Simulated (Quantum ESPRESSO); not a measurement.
# Carriers in GaN (4H polytype, cell built by hand)

Aim: where do the bands of GaN (4H polytype, cell built by hand) have their extrema, how heavy are electrons and holes, and what Seebeck coefficient follows?

Calculated with Quantum ESPRESSO 7.5; DFT PBEsol, scalar-relativistic, plane waves, GBRV ultrasoft pseudopotentials.

Experimental background.

“Vacancy defect in bulk and at (10overline10) surface of GaN: A combined first-principles theoretical and experimental analysis” (2017, arxiv:1710.05670) quotes from earlier work for GaN, wurtzite (bulk w-GaN, literature): lattice constant a (a, Expt. column of Table I) 3.189 Å.

For GaN, wurtzite (literature experimental value, sample not described, 2 K), “On the origin of Blue Luminescence in Mg doped GaN” (2017, arxiv:1708.04036) quotes earlier work: band gap (band gap at 2 K) 3.51 eV [Literature value quoted for comparison without method or sample details; may be an …].

For GaN, wurtzite (literature value used as model input), “Temperature dependent photon emission spectra of free excitons in phonon field of GaN” (2005, arxiv:cond-mat/0501724) quotes earlier work: effective mass (electron effective mass, quoted measured value) 0.2 m0 [literature value quoted in passing as well measured; method, direction and temperature …].

### Step 1. Set-up

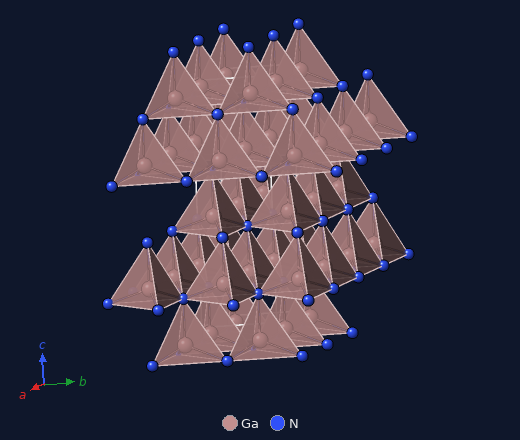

Start, viewed slightly off an axis; gallium pink, nitrogen blue. 3×2×1 cells are drawn. Some periodic images of atoms are drawn too.

### Step 2. A first look on a coarse mesh

A cheap first run: it tells metal from semiconductor and sets the mesh and the occupations of what follows.

Contents of probe.in:

```
&CONTROL
  calculation = 'scf'
  prefix      = 'x'
  outdir      = './tmp'
  pseudo_dir  = './pseudo'
  tprnfor     = .true.
  tstress     = .true.
  verbosity   = 'high'
/
&SYSTEM
  ibrav       = 0
  nat         = 8
  ntyp        = 2
  ecutwfc     = 45.0
  ecutrho     = 270.0
  occupations = 'smearing'
  smearing    = 'gaussian'
  degauss     = 0.01
/
&ELECTRONS
  conv_thr         = 1.0d-07
  mixing_beta      = 0.7
  electron_maxstep = 100
/
ATOMIC_SPECIES
 Ga     69.7230  Ga.upf
 N      14.0070  N.upf
CELL_PARAMETERS angstrom
     3.189000000    0.000000000    0.000000000
    -1.594500000    2.761755000    0.000000000
     0.000000000    0.000000000   10.415230000
ATOMIC_POSITIONS crystal
 Ga     0.666667000   0.333333000   0.000000000
 Ga     0.000000000   0.000000000   0.250000000
 Ga     0.333333000   0.666667000   0.500000000
 Ga     0.000000000   0.000000000   0.750000000
 N      0.666667000   0.333333000   0.187500000
 N      0.000000000   0.000000000   0.437500000
 N      0.333333000   0.666667000   0.687500000
 N      0.000000000   0.000000000   0.937500000
K_POINTS automatic
 6 6 2 0 0 0
```

Launch:

```console
$ OMP_NUM_THREADS=1 mpirun -n 4 pw.x -nk 4 -in probe.in > probe.out
```

The log of the run:

```text
Program PWSCF v.7.5

     This program is part of the open-source Quantum ESPRESSO suite
     for quantum simulation of materials; please cite
         "P. Giannozzi et al., J. Phys.:Condens. Matter 21 395502 (2009);
         "P. Giannozzi et al., J. Phys.:Condens. Matter 29 465901 (2017);
         "P. Giannozzi et al., J. Chem. Phys. 152 154105 (2020);
     in publications or presentations arising from this work. More details at

     Message from routine setup:
     using ibrav=0 with symmetry is DISCOURAGED, use correct ibrav instead

     G-vector sticks info
     --------------------
     sticks:   dense  smooth     PW     G-vecs:    dense   smooth      PW
     Sum         673     451    139                46399    25135    4205

     Using Slab Decomposition

     bravais-lattice index     =            0
     lattice parameter (alat)  =       6.0263  a.u.
     unit-cell volume          =     619.0206 (a.u.)^3
     number of atoms/cell      =            8
     number of atomic types    =            2
     number of electrons       =        96.00
     number of Kohn-Sham states=           58
     kinetic-energy cutoff     =      45.0000  Ry
     charge density cutoff     =     270.0000  Ry
     scf convergence threshold =      1.0E-07
     mixing beta               =       0.7000
     number of iterations used =            8  plain     mixing
     Exchange-correlation= SLA  PW   PSX  PSC
                           (   1   4  10   8   0   0   0)

     celldm(1)=   6.026337  celldm(2)=   0.000000  celldm(3)=   0.000000
     celldm(4)=   0.000000  celldm(5)=   0.000000  celldm(6)=   0.000000

     crystal axes: (cart. coord. in units of alat)
               a(1) = (   1.000000   0.000000   0.000000 )
               a(2) = (  -0.500000   0.866025   0.000000 )
               a(3) = (   0.000000   0.000000   3.265986 )

     reciprocal axes: (cart. coord. in units 2 pi/alat)
               b(1) = (  1.000000  0.577350 -0.000000 )
               b(2) = (  0.000000  1.154701  0.000000 )
               b(3) = (  0.000000 -0.000000  0.306186 )

     PseudoPot. # 1 for Ga read from file:
     ./pseudo/Ga.upf
     Pseudo is Ultrasoft + core correction, Zval = 19.0
     Using radial grid of  871 points,  6 beta functions with:
                l(1) =   0
                l(2) =   0
                l(3) =   1
                l(4) =   1
                l(5) =   2
                l(6) =   2
     Q(r) pseudized with  8 coefficients,  rinner =    1.250   1.250   1.250
                                                       1.250   1.250

     PseudoPot. # 2 for N  read from file:
     ./pseudo/N.upf
     Pseudo is Ultrasoft + core correction, Zval =  5.0
     Using radial grid of  729 points,  4 beta functions with:
                l(1) =   0
                l(2) =   0
                l(3) =   1
                l(4) =   1
     Q(r) pseudized with  8 coefficients,  rinner =    0.900   0.900   0.900

     atomic species   valence    mass     pseudopotential
     Ga               19.00    69.72300     Ga( 1.00)
     N                 5.00    14.00700     N ( 1.00)

     12 Sym. Ops. (no inversion) found ( 6 have fractional translation)

                                    s                        frac. trans.

      isym =  1     identity

 cryst.   s( 1) = (     1          0          0      )
                  (     0          1          0      )
                  (     0          0          1      )

 cart.    s( 1) = (  1.0000000  0.0000000  0.0000000 )
                  (  0.0000000  1.0000000  0.0000000 )
                  (  0.0000000  0.0000000  1.0000000 )

      isym =  2     180 deg rotation - cart. axis [0,0,1]

 cryst.   s( 2) = (    -1          0          0      )    f =(  0.0000000 )
                  (     0         -1          0      )       (  0.0000000 )
                  (     0          0          1      )       (  0.5000000 )

 cart.    s( 2) = ( -1.0000000  0.0000000  0.0000000 )    f =(  0.0000000 )
                  (  0.0000000 -1.0000000  0.0000000 )       (  0.0000000 )
                  (  0.0000000  0.0000000  1.0000000 )       (  1.6329931 )

      isym =  3      60 deg rotation - cryst. axis [0,0,1]

 cryst.   s( 3) = (     1          1          0      )    f =( -0.0000010 )
                  (    -1          0          0      )       (  0.0000000 )
                  (     0          0          1      )       (  0.5000000 )

 cart.    s( 3) = (  0.5000000 -0.8660254  0.0000000 )    f =( -0.0000010 )
                  (  0.8660254  0.5000000  0.0000000 )       (  0.0000000 )
                  (  0.0000000  0.0000000  1.0000000 )       (  1.6329931 )

      isym =  4      60 deg rotation - cryst. axis [0,0,-1]

 cryst.   s( 4) = (     0         -1          0      )    f =( -0.0000000 )
                  (     1          1          0      )       (  0.0000010 )
                  (     0          0          1      )       (  0.5000000 )

 cart.    s( 4) = (  0.5000000  0.8660254  0.0000000 )    f =( -0.0000005 )
                  ( -0.8660254  0.5000000  0.0000000 )       (  0.0000009 )
                  (  0.0000000  0.0000000  1.0000000 )       (  1.6329931 )

      isym =  5     120 deg rotation - cryst. axis [0,0,1]

 cryst.   s( 5) = (     0          1          0      )
                  (    -1         -1          0      )
                  (     0          0          1      )

 cart.    s( 5) = ( -0.5000000 -0.8660254  0.0000000 )
                  (  0.8660254 -0.5000000  0.0000000 )
                  (  0.0000000  0.0000000  1.0000000 )

      isym =  6     120 deg rotation - cryst. axis [0,0,-1]

 cryst.   s( 6) = (    -1         -1          0      )
                  (     1          0          0      )
                  (     0          0          1      )

 cart.    s( 6) = ( -0.5000000  0.8660254  0.0000000 )
                  ( -0.8660254 -0.5000000  0.0000000 )
                  (  0.0000000  0.0000000  1.0000000 )

      isym =  7     inv. 180 deg rotation - cart. axis [0,1,0]

 cryst.   s( 7) = (     1          0          0      )    f =( -0.0000010 )
                  (    -1         -1          0      )       (  0.0000000 )
                  (     0          0          1      )       (  0.5000000 )

 cart.    s( 7) = (  1.0000000  0.0000000  0.0000000 )    f =( -0.0000010 )
                  (  0.0000000 -1.0000000  0.0000000 )       (  0.0000000 )
                  (  0.0000000  0.0000000  1.0000000 )       (  1.6329931 )

      isym =  8     inv. 180 deg rotation - cart. axis [1,0,0]

 cryst.   s( 8) = (    -1          0          0      )
[...]
20.5914  20.5915

     occupation numbers
[...]
0.0000   0.0000

          k = 0.0000 0.3849 0.0000 (  3153 PWs)   bands (ev):

[...]
19.8276  21.1384

     occupation numbers
[...]
0.0000   0.0000

          k = 0.0000 0.3849-0.1531 (  3156 PWs)   bands (ev):

[...]
20.5385  20.5385

     occupation numbers
[...]
0.0000   0.0000

          k = 0.0000-0.5774 0.0000 (  3134 PWs)   bands (ev):

[...]
19.9296  20.9139

     occupation numbers
[...]
0.0000   0.0000

          k = 0.0000-0.5774-0.1531 (  3136 PWs)   bands (ev):

[...]
20.3326  20.3326

     occupation numbers
[...]
k = 0.1667 0.2887 0.0000 (  3159 PWs)   bands (ev):

[...]
occupation numbers
[...]
k = 0.1667 0.2887-0.1531 (  3172 PWs)   bands (ev):

[...]
occupation numbers
[...]
k = 0.1667 0.4811 0.0000 (  3133 PWs)   bands (ev):

[...]
19.3939  20.2823

     occupation numbers
[...]
0.0000   0.0000

          k = 0.1667 0.4811-0.1531 (  3152 PWs)   bands (ev):

[...]
19.8994  19.8994

     occupation numbers
[...]
0.0000   0.0000

          k = 0.3333 0.5774 0.0000 (  3168 PWs)   bands (ev):

[...]
19.6574  20.3871

     occupation numbers
[...]
0.0000   0.0000

          k = 0.3333 0.5774-0.1531 (  3126 PWs)   bands (ev):

[...]
16.0511  16.0511  17.7519  17.7520  18.0961  18.0961  18.3460  18.3460
    19.8398  19.8398

     occupation numbers
     1.0000   1.0000   1.0000   1.0000   1.0000   1.0000   1.0000   1.0000
     1.0000   1.0000   1.0000   1.0000   1.0000   1.0000   1.0000   1.0000
     1.0000   1.0000   1.0000   1.0000   1.0000   1.0000   1.0000   1.0000
     1.0000   1.0000   1.0000   1.0000   1.0000   1.0000   1.0000   1.0000
     1.0000   1.0000   1.0000   1.0000   1.0000   1.0000   1.0000   1.0000
     1.0000   1.0000   1.0000   1.0000   1.0000   1.0000   1.0000   1.0000
     0.0000   0.0000   0.0000   0.0000   0.0000   0.0000   0.0000   0.0000
     0.0000   0.0000

     the Fermi energy is    11.7629 ev

!    total energy              =   -1740.67694000 Ry
     estimated scf accuracy    <          2.6E-09 Ry
     smearing contrib. (-TS)   =      -0.00000000 Ry
     internal energy E=F+TS    =   -1740.67694000 Ry

     The total energy is F=E-TS. E is the sum of the following terms:
     one-electron contribution =   -1350.24351498 Ry
     hartree contribution      =     725.19827790 Ry
     xc contribution           =    -213.85329605 Ry
     ewald contribution        =    -901.77840688 Ry

     convergence has been achieved in  11 iterations

     Forces acting on atoms (cartesian axes, Ry/au):

     atom    1 type  1   force =    -0.00000000   -0.00000000    0.00004660
     atom    2 type  1   force =     0.00000000    0.00000000   -0.00296556
     atom    3 type  1   force =     0.00000000    0.00000000    0.00004660
     atom    4 type  1   force =    -0.00000000   -0.00000000   -0.00296556
     atom    5 type  2   force =    -0.00000000    0.00000000    0.00208582
     atom    6 type  2   force =     0.00000000    0.00000000    0.00083314
     atom    7 type  2   force =     0.00000000    0.00000000    0.00208582
     atom    8 type  2   force =     0.00000000    0.00000000    0.00083314
     The non-local contrib.  to forces
     atom    1 type  1   force =    -0.00000000   -0.00000000   -0.00753514
     atom    2 type  1   force =     0.00000000   -0.00000000    0.00499070
     atom    3 type  1   force =     0.00000000    0.00000000   -0.00753514
     atom    4 type  1   force =     0.00000000    0.00000000    0.00499070
     atom    5 type  2   force =    -0.00000000    0.00000000    0.00515135
     atom    6 type  2   force =     0.00000000    0.00000000    0.01090451
     atom    7 type  2   force =     0.00000000    0.00000000    0.00515135
     atom    8 type  2   force =     0.00000000   -0.00000000    0.01090451
     The ionic contribution  to forces
[...]
The local contribution  to forces
[...]
The core correction contribution to forces
[...]
The Hubbard contrib.    to forces
[...]
The SCF correction term to forces
     atom    1 type  1   force =    -0.00000001    0.00000000    0.00010732
     atom    2 type  1   force =     0.00000001   -0.00000000   -0.00008899
     atom    3 type  1   force =     0.00000002   -0.00000001    0.00010732
     atom    4 type  1   force =     0.00000001   -0.00000000   -0.00008899
     atom    5 type  2   force =    -0.00000000    0.00000000   -0.00001835
     atom    6 type  2   force =    -0.00000000    0.00000000    0.00002196
     atom    7 type  2   force =     0.00000000   -0.00000000   -0.00001835
     atom    8 type  2   force =     0.00000000   -0.00000000    0.00002196

     Total force =     0.005261     Total SCF correction =     0.000201

     Computing stress (Cartesian axis) and pressure

          total   stress  (Ry/bohr**3)                   (kbar)     P=      -19.30
  -0.00012999  -0.00000000   0.00000000          -19.12       -0.00        0.00
  -0.00000000  -0.00012999   0.00000000           -0.00      -19.12        0.00
  -0.00000000  -0.00000000  -0.00013372           -0.00       -0.00      -19.67

     kinetic stress (kbar)  21361.27     -0.00      0.00
                               -0.00  21361.27      0.00
                                0.00      0.00  21355.07

     local   stress (kbar)  -2282.71      0.06      0.00
                                0.06  -2282.64     -0.00
                                0.00     -0.00  -3945.98

     nonloc. stress (kbar)   9829.38     -0.00     -0.00
                               -0.00   9829.38     -0.00
                               -0.00     -0.00   9828.25

     hartree stress (kbar)  57199.10     -0.00      0.00
                               -0.00  57199.10      0.00
                                0.00      0.00  57939.11

     exc-cor stress (kbar)  -6632.74     -0.00      0.00
                               -0.00  -6632.74     -0.00
                                0.00     -0.00  -6632.45

     corecor stress (kbar)  -7750.19      0.00     -0.00
                                0.00  -7750.19      0.00
                               -0.00      0.00  -7750.09

     ewald   stress (kbar) -71743.22     -0.07     -0.00
                               -0.07 -71743.31      0.00
                               -0.00      0.00 -70813.57

     hubbard stress (kbar)      0.00      0.00      0.00
                                0.00      0.00      0.00
                                0.00      0.00      0.00

     DFT-D   stress (kbar)      0.00      0.00      0.00
[...]
XDM     stress (kbar)      0.00      0.00      0.00
[...]
dft-nl  stress (kbar)      0.00      0.00      0.00
                                0.00      0.00      0.00
                                0.00      0.00      0.00

     TS-vdW  stress (kbar)      0.00      0.00      0.00
                                0.00      0.00      0.00
                                0.00      0.00      0.00

     MDB     stress (kbar)      0.00      0.00      0.00
                                0.00      0.00      0.00
                                0.00      0.00      0.00

     3D-RISM stress (kbar)      0.00      0.00      0.00
                                0.00      0.00      0.00
                                0.00      0.00      0.00

     Writing all to output data dir ./tmp/x.save/ :
     XML data file, charge density, pseudopotentials, collected wavefunctions

   JOB DONE.
```

The job ended after 18 s (4 MPI ranks of Arm Neoverse V1, shared host; peak memory 0.12 GiB).

A gap read on the k-mesh alone can miss the band edges.

This step gave:

| Property | Result |
| --- | --- |
| free energy | -23683.1163 eV |
| energy per atom | -2960.3895 eV |
| volume per atom | 11.47 Å³ |
| pressure | -1.930 GPa |
| gap on the ground-state mesh | 1.744 eV |

Force by atom:

```
atom  x (eV/Å)  y (eV/Å)  z (eV/Å)    size
 Ga1    0.0000    0.0000    0.0012  0.0012
 Ga2    0.0000    0.0000   -0.0762  0.0762
 Ga3    0.0000    0.0000    0.0012  0.0012
 Ga4    0.0000    0.0000   -0.0762  0.0762
  N5    0.0000    0.0000    0.0536  0.0536
  N6    0.0000    0.0000    0.0214  0.0214
  N7    0.0000    0.0000    0.0536  0.0536
  N8    0.0000    0.0000    0.0214  0.0214
```

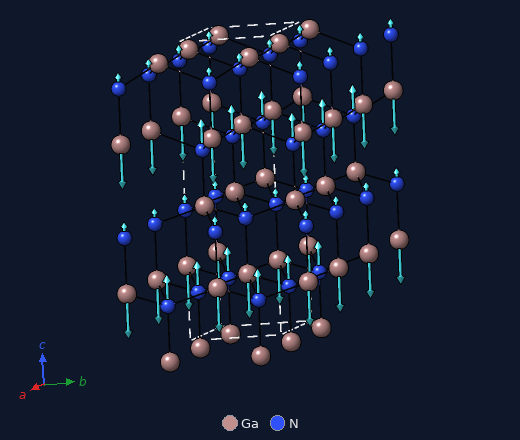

Force as arrows, the longest 0.0762 eV/Å. 3×2×1 cells are drawn. Some periodic images of atoms are drawn too.

The cell starts stretched (-1.9 GPa), and the mesh shows a gap of 1.74 eV.

[end of part 1 of 7]

[Launcher and loader lines and one remark on files are left out of these logs.]

[Logs are printed without paths, hosts, clocks, repeated set-up lines and the standing remarks that a program may print on its own settings, such as how far it seeks lower states.]

[Hosts, paths, dates, database ids (printed as entryN), source tags and the programs' standing remarks are cut or masked in the printed files.]
